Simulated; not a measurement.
# Heat capacity of Ca₂Sn from its phonons

Ca₂Sn in the cubic space group Fm3̄m, with a = 7.470 Å. The phonons behind the curve were computed with PBEsol from force constants that density-functional perturbation theory gave on 2 × 2 × 2 wavevectors (a plane-wave cutoff of 420 eV and 8 × 8 × 8 k-points), at the computed lattice constants.

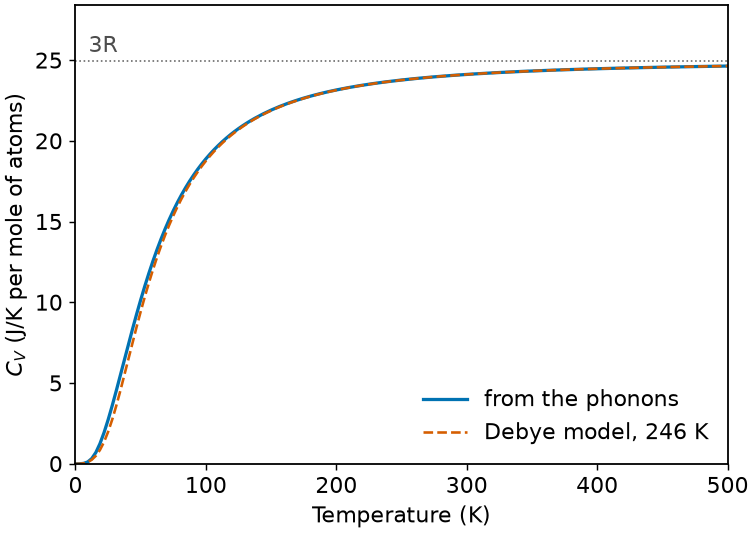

At 300 K the heat capacity is 24.1 J/K per mole of atoms, 97 % of the classical 3R = 24.9. It passes half of the classical value at 59 K. The highest phonon frequency is 190 cm⁻¹, which corresponds to 273 K: far below that temperature the stiffest modes are hardly excited. The dashed line is a Debye model with 246 K, taken from the second moment of the spectrum. It departs most near 34 K, where it is 1.0 J/K lower than the sum over the computed modes. The calculation is harmonic and at constant volume, so a measured heat capacity at constant pressure lies somewhat higher at high temperature.

The run says nothing on whether this crystal structure is the stable one.

The run (DFPT phonons, PBEsol, Ca2Sn, 3 atoms, k-mesh 8×8×8, cutoff 420 eV, q-mesh 2×2×2) took 72 s on 4 threads of Arm Neoverse V2, shared host.
